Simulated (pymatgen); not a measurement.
# BaVSi₂O₇ in two crystal structures

BaVSi₂O₇ is shown here in two structures: tetragonal I4/m with a = 7.166 Å and c = 11.636 Å, and orthorhombic Ama2 with a = 7.190 Å, b = 15.501 Å and c = 5.427 Å; both cells were computed by DFT. Both patterns are computed, not measured: kinematic X-ray intensities for Mo Kα radiation (0.7107 Å) from 0° to 18°, with B factors of 1.3 to 2.1 Å² and neutral spherical atoms. Lines under 1 % of the strongest are left out.

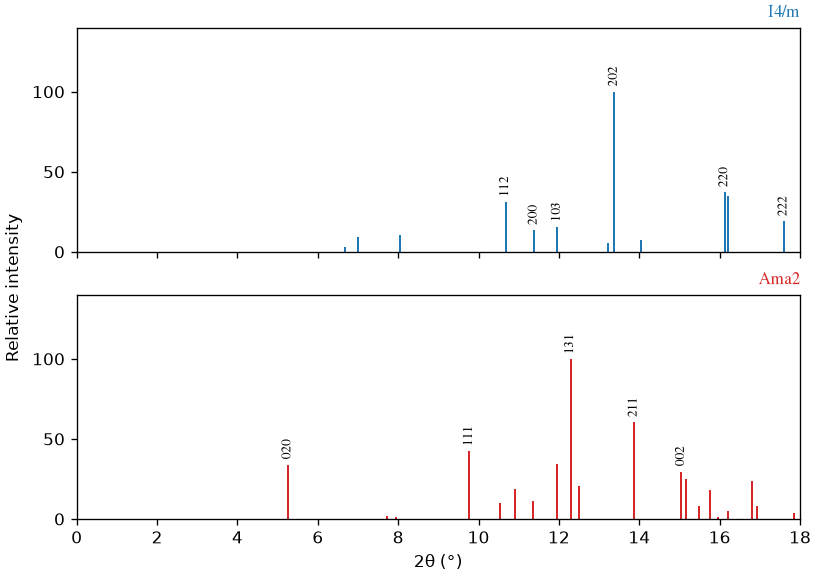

A line at 9.77° (43 %) points to Ama2: I4/m has none within 0.6° of it. The I4/m form takes 13.6 Å³ an atom, the Ama2 form 13.7 Å³. The simulation doesn't tell which of the two is stable.

What the underlying runs cost (pymatgen, X-ray powder pattern, BaVSi2O7): 2 runs, 1.2 to 1.3 s each, on 1 thread of Arm Neoverse V2, shared host.
